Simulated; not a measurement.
# Bands, cutoff and cost in G0W0 for InSe (layers cut from the bulk crystal), part 2 of 2

Aim: see how the G0W0 gap of InSe (layers cut from the bulk crystal) on PBE moves with empty bands and screening cutoff, and what each rung costs.

G0W0 on PBE, plane waves, PAW. Known limits of the many-body steps: not at the basis limit; coarse mesh for a sheet; no spin-orbit coupling.

So far. Step 5 (1426 empty bands, screening to 120 eV): Against the run with 6×6×1 mesh, 776 empty bands, screening to 80 eV, the gap moves by −0.012 eV.

**6. Changing the k mesh: 3×3×1 mesh, 360 empty bands, screening to 48 eV**

Only the mesh changes. It samples the long-range screening, which converges on its own terms. Bands and cutoff differ from the step before, so it is read against an earlier run that matches them.

input.yaml reads:

```yaml
crystal:
  lattice:
    - [4.0283038166, 0.0, 0.0]
    - [-2.0141519083, 3.4886134394, 0.0]
    - [0.0, 0.0, 34.0]
  atoms:
    - { symbol: Se, position: [0.3333333333, 0.6666666667, 0.4208363843] }
    - { symbol: In, position: [0.6666666667, 0.3333333333, 0.4589065086] }
    - { symbol: In, position: [0.6666666667, 0.3333333333, 0.5410934914] }
    - { symbol: Se, position: [0.3333333333, 0.6666666667, 0.5791636157] }
  periodic: [true, true, false]
kpoints:
  mp_grid: { grid: [3, 3, 1] }
hamiltonian:
  xc: pbe
  pseudopotentials: { kind: paw, paw: { folder: "./paw" } }
scf:
  occupations: { method: fixed }
gw:
  n_empty_bands: 360
  ecut_chi: 48.0
  qp_bands: [v2, c2]
  qp_kpoints: band_edges
  screening: { model: contour_deformation }
```

Started as:

```
$ dft run input.yaml --threads 3 --pin off --max-ram 92160MiB --backend cuda --events-out ev --progress --plain --runs-dir out --devices 1 --max-vram 13GiB
```

Numbers of over 12 decimals in the logs are rounded to 6 here.

The log of the run:

```text
GPUs: using 1 of 1 available (devices: 1).
[...]
GPU FFT provider: cuFFT
GPU libraries: cuBLAS 13.8.2, cuFFT 12.4.0, cuSOLVER 12.3.4
Crystal: 4 atoms, lattice volume = 477.809 Å³
Basis set: ecut = 420 eV, 9353 PW (Γ)
Bands: 35, of which v1, the nominal top of the filled ones, is band 29 counted from 1 (28 counted from 0)
Symmetry: 12 space group operations
[...]
k-points: 3 of 9 (time reversal used)
[...]
0    31     -3.0841    -7.8106    -3.7614   -12.0996  0.7413    -2.5512    -2.5565  root
     1    28     -6.9997   -17.6573     2.4784   -14.8214  0.7094    -7.3624    -7.3572  root *
     1    29     -6.2561   -15.4466     1.6208   -13.5593  0.7295    -6.5248    -6.5225  root *
     1    30     -3.4126    -6.9958    -3.3806   -10.6920  0.7534    -3.0939    -3.0970  root *
     1    31     -3.2785   -10.1731    -3.3220   -14.0838  0.7447    -2.6780    -2.6898  root *
[key lines of the parts left out:]
SCF converged after 9 iterations
Free energy (F): -22135.753820 eV
Fermi energy:    -5.984427 eV
```

Wall time 28 s (1 × NVIDIA H100 80GB HBM3 (shared by 6 runs) with 3 threads of AMD EPYC 7R13 (Zen 3), shared host); peak memory 1.5 GiB; 9.3 s of CPU time.

Numbers from this step:

```
bands summed                                 : 389
plane waves in the screening matrix          : 351
G0W0 gap on the mesh                         : 2.290 eV
k of the valence top                         : 0, 0, 0
k of the conduction bottom                   : 0, 0, 0
starting gap on the mesh                     : 1.686 eV
least direct G0W0 gap on the computed points : 2.290 eV
```

Against the run with 6×6×1 mesh, 360 empty bands, screening to 48 eV, the gap moves by −0.53 eV, while the start moved by +0.06 eV. A band edge is found at another k point on this mesh.

**7. Changing the k mesh: 9×9×1 mesh, 360 empty bands, screening to 48 eV**

input.yaml: that of step 6 with these lines changed.

```diff
@@ -12,3 +12,3 @@
 kpoints:
-  mp_grid: { grid: [3, 3, 1] }
+  mp_grid: { grid: [9, 9, 1] }
 hamiltonian:
```

The log of the run:

```text
GPUs: using 1 of 1 available (devices: 1).
[...]
GPU FFT provider: cuFFT
GPU libraries: cuBLAS 13.8.2, cuFFT 12.4.0, cuSOLVER 12.3.4
Crystal: 4 atoms, lattice volume = 477.809 Å³
Basis set: ecut = 420 eV, 9353 PW (Γ)
Bands: 35, of which v1, the nominal top of the filled ones, is band 29 counted from 1 (28 counted from 0)
Symmetry: 12 space group operations
[...]
k-points: 12 of 81 (time reversal used)
[...]
1    31     -2.5617    -8.5051    -3.3354   -12.5930  0.7739    -1.7965    -1.8092  root
[...]
11    28     -7.2500   -16.8367     2.3422   -13.9297  0.7150    -7.8274    -7.8148  root
    11    29     -7.0605   -14.8674     1.4602   -12.7887  0.7517    -7.6888    -7.6790  root
    11    30     -3.4169    -6.9406    -2.9381   -10.3082  0.7782    -2.9835    -2.9873  root
    11    31     -2.8833   -10.3868    -3.2614   -14.5849  0.7645    -1.9239    -1.9465  root
[key lines of the parts left out:]
SCF converged after 9 iterations
Free energy (F): -22136.083353 eV
Fermi energy:    -5.995501 eV
```

Elapsed: 63 s, on 1 × NVIDIA H100 80GB HBM3 (shared by 6 runs) with 3 threads; peak memory 2.3 GiB.

This step gave:

- bands summed: 389
- plane waves in the screening matrix: 351
- G0W0 gap on the mesh: 2.874 eV
- k of the valence top: 0.1111, 0.1111, 0
- k of the conduction bottom: 0, 0, 0
- starting gap on the mesh: 1.627 eV
- least direct G0W0 gap on the computed points: 2.960 eV

Against the run with 3×3×1 mesh, 360 empty bands, screening to 48 eV, the gap moves by +0.58 eV, while the start moved by −0.06 eV. A band edge is found at another k point on this mesh.

**8. Convergence and cost**

Times are wall times on 1 × NVIDIA H100 80GB HBM3 (shared by 6 runs) with 3 threads of AMD EPYC 7R13 (Zen 3), shared host, good to a factor of about two.

```tsv
mesh	files	frequency	bands summed	cutoff (eV)	start (eV)	G0W0 (eV)	time	host memory (GiB)
6×6×1	default PAW	contour deformation	156	24	1.624	2.834	31 s	1.3
6×6×1	default PAW	contour deformation	389	48	1.624	2.818	44 s	1.8
6×6×1	default PAW	contour deformation	805	80	1.625	2.831	53 s	2.9
6×6×1	default PAW	contour deformation	1455	120	1.624	2.820	87 s	5.4
3×3×1	default PAW	contour deformation	389	48	1.686	2.290	28 s	1.5
9×9×1	default PAW	contour deformation	389	48	1.627	2.874	63 s	2.3
```

The parts of the quasiparticle energy at the two band edges (eV; QP = start + Σx + Σc − Vxc):

```tsv
run	edge	start	Σx	Σc	Vxc	Z	QP
156 bands	valence top	-5.99	-15.56	1.74	-13.59	0.75	-6.22
156 bands	conduction bottom	-4.37	-9.92	-2.36	-13.25	0.78	-3.38
389 bands	valence top	-5.99	-15.56	1.46	-13.59	0.75	-6.50
389 bands	conduction bottom	-4.37	-9.92	-2.65	-13.25	0.77	-3.68
805 bands	valence top	-5.99	-15.56	1.25	-13.59	0.74	-6.72
805 bands	conduction bottom	-4.37	-9.92	-2.86	-13.25	0.77	-3.88
1455 bands	valence top	-5.99	-15.56	1.11	-13.59	0.74	-6.86
1455 bands	conduction bottom	-4.37	-9.92	-3.01	-13.25	0.77	-4.04
```

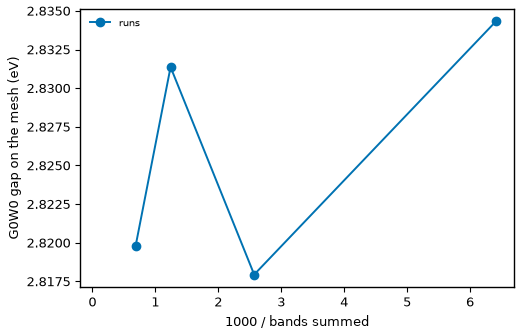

The gap against one over the number of bands.

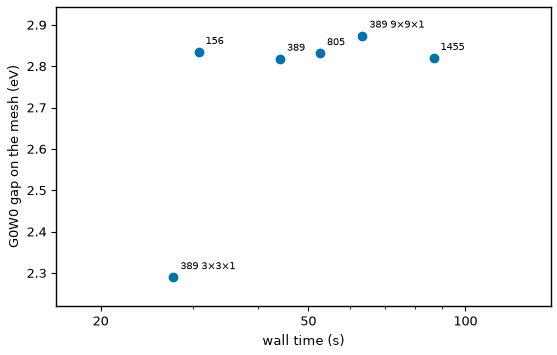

Result against wall time.

**9. What came out**

```json
{"156 bands, 24 eV": "2.834 eV", "389 bands, 48 eV": "2.818 eV", "805 bands, 80 eV": "2.831 eV", "1455 bands, 120 eV": "2.820 eV", "mesh and start": "6×6×1, PBE"}
```

From 156 to 1455 bands the gap moves by −0.01 eV while the time grows 2.8-fold. Σc changes by −0.64 eV at the valence top and −0.65 eV at the conduction bottom, so the levels themselves move more than the gap between them. The gap turns back along the series, so no limit is drawn from it. On the 3×3×1 mesh in place of 6×6×1 the gap differs by −0.53 eV, of which +0.06 eV is already in the start. On the 9×9×1 mesh in place of 6×6×1 the gap differs by +0.06 eV, of which +0.003 eV is already in the start. The mesh in the plane is coarse for a sheet; gap and any exciton binding can still move on denser ones. The many-body steps are scalar-relativistic: spin-orbit coupling is not in them.

[Paths, hosts, dates, memory and timing lines, banners, echoed tables and standing remarks are left out of the program output.]

[Logs are printed without paths, hosts, clocks, repeated set-up lines and the standing remarks that a program may print on its own settings, such as how far it seeks lower states.]

[Runs of the session that timed out or met a known fault of the program may be left out.]

[Cells called generated may have been cut or substituted from an entry of the Crystallography Open Database or the Materials Project.]

[Hosts, paths, dates, database ids (printed as entryN), source tags and the programs' standing remarks are cut or masked in the printed files.]
